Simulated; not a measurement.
# The vacancy V_Mg in LiMgVO4 (Cmcm) at charge −1, part 2 of 2

How does the lattice of LiMgVO4 (Cmcm) respond to V_Mg at charge −1, and which states lie at the filling edge? The model is a cell of 56 host atoms with 1 Mg taken out.

Plane-wave PAW DFT, PBEsol; relaxation and single points of a defect supercell at fixed charge in a uniform background.

So far: The starting structure; Geometry, PBEsol.

## (2) Geometry, PBEsol (continued)

Level of this step: plane-wave PAW DFT, PBEsol; relaxation of all atoms of a defect supercell at fixed charge in a uniform background.

Step by step:

```
step  energy less that of the first step (eV)  largest force component (eV/Å)
   1                                   0.0000                          3.6462
   2                                  -1.3510                          1.9521
   3                                  -1.6521                          0.9869
   4                                  -1.8602                          0.2128
   5                                  -1.8840                          0.0733
   6                                  -1.8860                          0.0261
   7                                  -1.8862                          0.0127
```

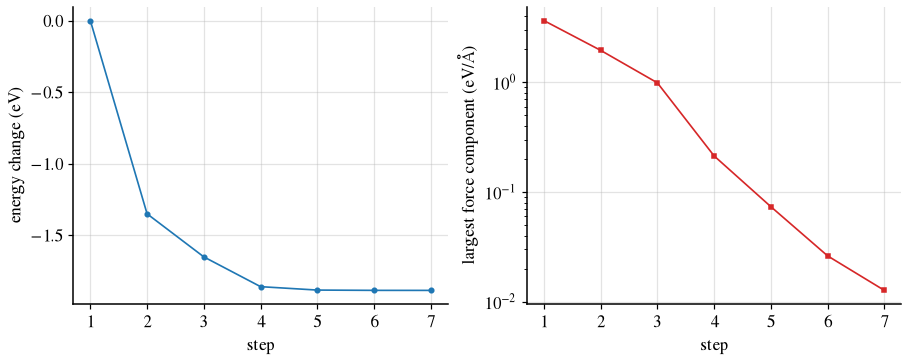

Energy and largest force along the relaxation.

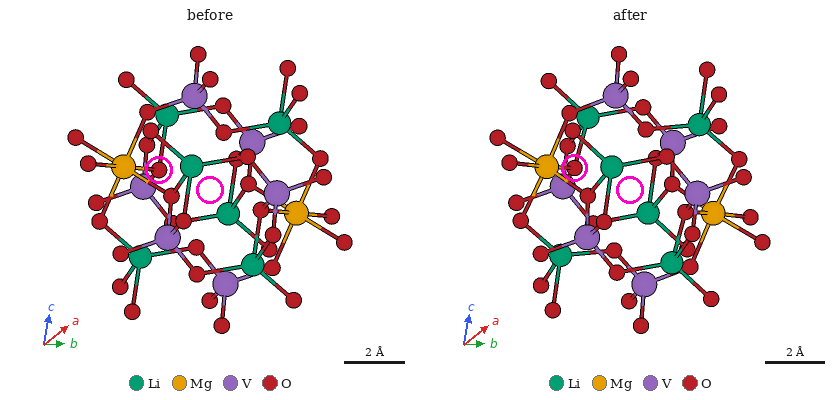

Before and after: the atoms that start within 5 Å of the centre. O47, which moves most, is ringed if it is among them. A ring with no atom in it marks the empty centre.

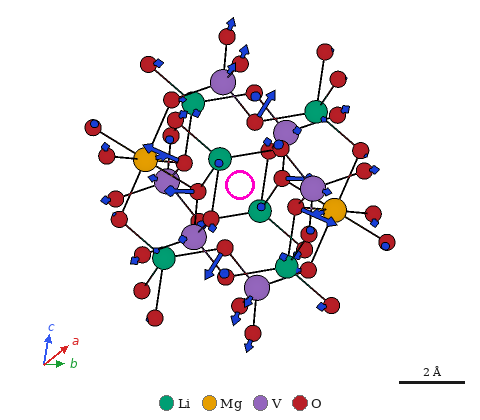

Displacements in the relaxation from the typed sites near the centre, exaggerated, the mean shift taken out; the longest in the cell stands for 0.20 Å. A ring marks the centre wherever it is empty.

The atoms that moved most (Å, from the sites as typed, ahead of the random displacement, the mean shift of all atoms taken out):

```csv
atom,dx,dy,dz,length
O47,0.115,-0.001,-0.168,0.204
O33,-0.115,-0.004,-0.168,0.203
O51,-0.115,0.001,0.168,0.203
O29,0.115,0.004,0.167,0.203
O41,0.009,-0.155,-0.035,0.159
O25,-0.008,0.155,0.035,0.159
O49,0.005,-0.075,0.002,0.076
O45,-0.006,0.075,-0.002,0.075
```

The largest force component ends at 0.0127 eV/Å, within the tolerance of 0.02 eV/Å. The energy fell by 1.89 eV, counted from the randomly displaced start.

Neighbours of the ideal centre at the end:

```csv
atom,distance (Å)
O41,2.225
O25,2.231
O47,2.320
O33,2.320
O29,2.325
O51,2.325
Mg9,3.046
Mg12,3.051
```

## (3) Single point on the relaxed structure

The relaxed structure is kept and the sampling changed to a 2×2×2 shifted mesh. This run also reports how far each state near the gap is spread, and the spin density at the nuclei.

The sampling is now a 2×2×2 shifted mesh.

qm1_M1.point/input.yaml

```yaml
crystal:
  checkpoint: "../qm1_M1.relax.run"
  host: checkpoint
total_charge: -1
basis:
  ecutwfc: 420
  xc_grid: 2
hamiltonian:
  xc: pbesol
kpoints:
  mp_grid: { grid: [2, 2, 2], shift: [0.5, 0.5, 0.5] }
magnetization:
  spin_polarized: true
  initial_magnetization: 1
  spin_locking: { lock_magnetization: hard }
scf:
  occupations: { method: fermi_dirac, width: 0.01 }
  max_iter: 100
output:
  forces: true
  eigenvalues: true
  charged_corrections:
    epsilon: [3.63, 3.69, 3.6]
    static_epsilon: [12.15, 8.58, 7.38]
    defect_position: [0.25, 0.75, 0.75]
  eigenstates: { localisation: true }
  populations: true
  efg: {}
checkpoint:
  read: "../qm1_M1.relax.run"
  write: "../qm1_M1.point.run"
  compress: false
  write_wavefunctions: false
  write_every: 100000
```

On the command line:

```sh
$ dft run input.yaml --threads 4 --pin off --max-ram 7536MiB --backend cpu --events-out ev --progress --plain --runs-dir out
```

Numbers of over 12 decimals in the logs are rounded to 6 here.

What it wrote:

```text
[...]
crystal.checkpoint: the structure is that of <dir>, a `relax` run, at its step 7: its result, under pbesol at a charge of -1 e; 55 atoms read, 0 with a starting moment; crystal.structure_sha256 for this input is
[...]
Crystal: 55 atoms, lattice volume = 599.453 Å³
Basis set: ecut = 420 eV, 11639 PW (Γ), exchange–correlation on 144×120×144 points (8 copies of the dense FFT grid, shifted against one another)
Bands: 251, of which v1, the nominal top of the filled ones, is band 196 counted from 1 (195 counted from 0)
Symmetry: 1 space group operations
[...]
k-points: 4 of 8 (time reversal used)
[...]
Stability of the state it starts from, as read at its close in the collinear treatment: not read negative (Ritz values of 1 − χ₀K, real part plus size of imaginary part, from 1.0 to 1.1, by its mixing steps under no symmetry); [...]
Starting moments: Σ|m| = 1 μB on 55 of 55 sites; this step starts from the density that it was given
[...]
iter 1 solved again at ethr=1.96e-6 eV; its pass at ethr=3.10e-3 eV (dr2=7.66e-3 eV) is discarded
[...]
SCF iter  14: F=-56084.913385 eV  HF=-56084.913385 eV  |F-HF|=1.29e-9  |Δ(HF+E_count)|=   1.08e-9  Δρ=4.43e-7 (↑2.47e-7 ↓4.43e-7)  dr2=2.79e-9  dr2_m=2.28e-10  M=1.000 μB ∫|m|=1.257 μB  ethr=2.06e-12  ⟨swp⟩=2.0  Hψ=3547  notcnv=0
SCF 1 converged in 14 iterations: F = -56084.913385 eV  dr2 = 2.79e-9
[...]
SCF converged after 14 iterations
[...]
Magnetization: 1.0000 μB (196.0000 up, 195.0000 down)
Absolute magnetization: 1.2579 μB (∫|ρ↑−ρ↓|, with the PAW one-centre terms)
[...]
Per-site moments (μB) at R_I (Å): [(-0.000123164, 0.786688), (-0.00020749, 0.794951), (-0.00019639, 0.793335), [... 52 left out ...]
Free energy (F): -56084.913385 eV
[...]
Internal energy: -56084.909296 eV  (E = F + TS)
E sigma→0 (E₀):  -56084.911341 eV
Entropy (-TS):   -0.004089 eV (-0.074 meV/atom)
Fermi energy:    4.901652 (↑ 6.608741, ↓ 4.901647) eV
[...]
--- Forces (eV/Å), atoms counted from 1 ---
  atom   1  Li    -0.00095829    -0.00647803     0.00105376
  atom   2  Li    -0.00312372     0.00293269     0.00092446
  [... 1 atom left out ...]
  atom   4  Li     0.00484438     0.00032982     0.00310826
  [... 3 atoms left out ...]
  atom   8  Li    -0.00396544    -0.00035095    -0.00312636
  atom   9  Mg     0.00535855    -0.00571334    -0.01903345
  [... 2 atoms left out ...]
  atom  12  Mg    -0.00562801     0.00452281     0.01989238
  [... 12 atoms left out ...]
  atom  25  O      0.01040452     0.03076926    -0.00297613
  [... 3 atoms left out ...]
  atom  29  O      0.01236750     0.00093146     0.00423603
  [... 3 atoms left out ...]
  atom  33  O     -0.01200826    -0.00162024    -0.00390979
  [... 7 atoms left out ...]
  atom  41  O     -0.01249530    -0.03187752     0.00357528
  [... 5 atoms left out ...]
  atom  47  O     -0.00233429    -0.00846094    -0.00199630
  [... 3 atoms left out ...]
  atom  51  O      0.00179609     0.00778227     0.00310630
  [... 4 atoms left out ...]
  max |Σ_I F_I| component: 4.25e-6 eV/Å
--- PAW observables at the nuclei: V_zz in 10²¹ V/m², potentials from the cell's mean, atoms counted from 1 ---
  [... 6 lines on atoms farther from the defect left out ...]
  atom   4  Li V_zz =    -0.194334   η = 0.2068   by run symmetry: allowed
            electrostatic potential = -168.741323 V   contact ρ = 93.041169 e/Å³   contact ρ_s (e/Å³): all electrons -0.002041, valence -0.002026
  [... 6 lines on atoms farther from the defect left out ...]
  atom   8  Li V_zz =    -0.194316   η = 0.2059   by run symmetry: allowed
[...]
atom   9  Mg V_zz =    +0.268086   η = 0.0656   by run symmetry: allowed
[...]
atom  12  Mg V_zz =    +0.267678   η = 0.0720   by run symmetry: allowed
[...]
atom  25  O  V_zz =    +3.701361   η = 0.3521   by run symmetry: allowed
[...]
atom  29  O  V_zz =    +1.212415   η = 0.9811   by run symmetry: allowed
[...]
atom  33  O  V_zz =    +1.212520   η = 0.9809   by run symmetry: allowed
[...]
atom  41  O  V_zz =    +3.717254   η = 0.3520   by run symmetry: allowed
[...]
atom  47  O  V_zz =    +1.219973   η = 0.9679   by run symmetry: allowed
[...]
atom  51  O  V_zz =    +1.219440   η = 0.9670   by run symmetry: allowed
[...]
F Makov-Payne    = n/a  (the rows are of the electrons' constant alone; dft place-levels tells what screens the charge)
[...]
--- Band table (eV; the first three rows and the last of 8) ---
[...]
[... further k-points left out ...]
--- Löwdin populations: 55 sites ---
  site symbol       q [e]    m [muB]
     0     Li      2.2970    -0.0007
     1     Li      2.2869    -0.0009
  [... 1 atom left out ...]
     3     Li      2.2894    -0.0011
  [... 3 atoms left out ...]
     7     Li      2.2894    -0.0011
     8     Mg      8.3995    -0.0005
  [... 2 atoms left out ...]
    11     Mg      8.3995    -0.0005
  [... 12 atoms left out ...]
    24      O      6.5750     0.1259
  [... 3 atoms left out ...]
    28      O      6.7531     0.0462
  [... 3 atoms left out ...]
    32      O      6.7531     0.0462
  [... 7 atoms left out ...]
    40      O      6.5749     0.1266
  [... 5 atoms left out ...]
    46      O      6.7530     0.0469
  [... 3 atoms left out ...]
    50      O      6.7532     0.0467
  [... 4 atoms left out ...]
  spilling = 0.005452 (of n_electrons = 391.000000)
```

It took 2.1 min on 4 threads of Arm Neoverse V1, shared host; peak memory 3.3 GiB; 8.1 min of CPU time.

In the SCF lines HF is the Harris–Foulkes energy and dr2 the Hartree energy of the density residual, in eV; the loop may stop once dr2 is under the threshold and the program's other checks hold. Hψ counts applications of the Hamiltonian.

Under PBEsol at a 2×2×2 shifted mesh the largest force component on this structure is 0.06 eV/Å.

States next to the filling edge at the first k-point, on the run's own zero (eigenstates.tsv). The participation number counts the atoms that a state is spread over, of 55; bands count from 0.

```
spin  band  energy (eV)  occupation  participation  largest share on  share
down   189        4.545        1.00           18.1               O33   0.11
down   190        4.572        1.00           16.1               O38   0.11
down   191        4.620        1.00           21.1               O29   0.09
down   192        4.628        1.00           29.0               O30   0.05
down   193        4.767        1.00           17.3               O40   0.10
down   194        4.844        1.00           17.2               O52   0.10
down   195        5.024        0.00           14.8               O27   0.11
down   196        8.402        0.00            6.9               V23   0.26
down   197        8.504        0.00            5.6               V23   0.29
down   198        8.509        0.00            5.1               V19   0.31
down   199        8.602        0.00            5.3               V19   0.30
  up   190        4.474        1.00           17.5               O29   0.11
  up   191        4.498        1.00           20.3               O51   0.09
  up   192        4.586        1.00           28.1               O48   0.06
  up   193        4.590        1.00           21.3               O52   0.09
  up   194        4.787        1.00           16.2               O43   0.10
  up   195        4.816        1.00           15.8               O52   0.10
  up   196        8.404        0.00            6.8               V23   0.26
  up   197        8.501        0.00            5.8               V23   0.29
  up   198        8.507        0.00            4.9               V19   0.31
  up   199        8.596        0.00            5.3               V19   0.30
  up   200        8.627        0.00           12.2               V18   0.15
```

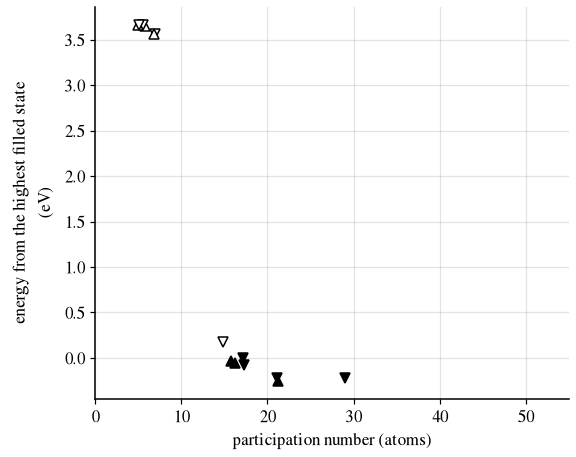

States next to the filling edge at the first k-point: energy against spread. Filled marks are occupied, open marks empty; triangles up and down are the spins.

Valence electrons by atom (Löwdin), nearest atoms first, with the excess over far atoms of the same element, which can also hold differences between inequivalent host sites (the log counts sites from 0):

```csv
atom,distance from the centre (Å),electrons,excess
O41,2.22,6.575,-0.293
O25,2.23,6.575,-0.292
O47,2.32,6.753,-0.114
O33,2.32,6.753,-0.114
O29,2.32,6.753,-0.114
O51,2.32,6.753,-0.114
Mg9,3.05,8.400,-0.008
Mg12,3.05,8.400,-0.008
```

The largest moments in the atoms' spheres: O27 0.10, O41 0.10, O43 0.09, O25 0.09, O24 0.09, O40 0.09 μB.

Isotropic hyperfine couplings from the contact spin densities (Fermi contact term with core polarisation, no dipolar part), the largest:

| atom | isotope | distance from the centre (Å) | contact spin density (e/Å³) | A (MHz) |
| --- | --- | --- | --- | --- |
| V18 | 51V | 3.49 | -0.0313 | -5.5 |
| V22 | 51V | 3.49 | -0.0311 | -5.4 |
| V17 | 51V | 3.49 | -0.0292 | -5.1 |
| V21 | 51V | 3.49 | -0.0292 | -5.1 |
| O27 | 17O | 3.53 | 0.0494 | -4.4 |
| O43 | 17O | 3.53 | 0.0491 | -4.4 |
| O24 | 17O | 3.53 | 0.0468 | -4.2 |
| O40 | 17O | 3.53 | 0.0466 | -4.2 |
| V20 | 51V | 3.47 | -0.0162 | -2.8 |
| V16 | 51V | 3.47 | -0.0160 | -2.8 |

From the caveats of place-levels on the PBEsol run of this state at a 2×2×2 shifted mesh, each cut to its opening words:

- charge −1 (1 μB): it parts from the run at its places by a charge that spreads by about 3.2 Å along one vector (1.3 Å or more is wide), by its potential at epsilon [3.63, 3.69, [...]
- charge −1 (1 μB): its alignment with the host at atomic sites is doubtful: the mean over the far sites moves by +0.0861 eV from their farther parts to their nearer, more than [...]
- charge −1 (1 μB): the far atoms show a dipole or second moment of the defect's charge, for which the correction takes or leaves out 0.052 eV: further moments aren't read, and [...]
- charge −1 (1 μB): its displacements don't fall off away from the defect: farther atoms stand 0.012 Å off the host's places

## (4) Results

* charge: −1
* total moment: 1.00 μB, locked in the input
* energy gained in the first finished relaxation of this state as set up: 1.89 eV, from the randomly displaced start
* largest displacement from the ideal sites: 0.20 Å
* atoms nearest to the centre: O 2.22, O 2.23, O 2.32, O 2.32, O 2.32, O 2.32 Å
* states at the filling edge: filled in part
* largest moment in an atom's sphere: 0.10 μB on O27; 5 others come within a tenth of that

**Reading.** At charge −1 the cell relaxes by 1.89 eV from its start (a figure that depends in part on that start) in its first finished relaxation; after the last one (PBEsol) atoms stand up to 0.20 Å from the ideal sites. place-levels (PBEsol) holds charge −1 at 1 μB, and puts (0/−1) at 0.07 eV and (−1/−2) at 0.51 eV above the valence top, with a gap of 3.41 eV. The energy fell by 1.886 eV from the randomly displaced start; against the sites as typed, O47 ends farthest off, by 0.20 Å, once the mean shift is taken out. Against a neutral run at the same places, place-levels reads the difference in charge as wide (3.16 Å where it is widest against the cell, wide from 1.30 Å); the carrier so read can be that of either run. Under PBEsol at a 2×2×2 shifted mesh, some levels at the filling edge are filled in part, under a smearing of 0.01 eV. Under PBEsol the spin or a carrier reads as spread out; as far as it is, those hyperfine couplings shrink as the cell grows and aren't those of a centre alone. What this leaves open: the images are only 8.4 Å apart; PBEsol makes the gap too small and tends to spread out bound carriers.

[Logs are printed without paths, hosts, clocks, repeated set-up lines and the standing remarks that a program may print on its own settings, such as how far it seeks lower states.]

[Hosts, paths, dates, database ids (printed as entryN), source tags and the programs' standing remarks are cut or masked in the printed files.]

[A defect's name tells the site on which it was built; relaxed atoms can leave that site.]

[For some hosts the program warned that the k-mesh of the response run may be too coarse for force constants and the static dielectric constant; such warnings are not shown here.]
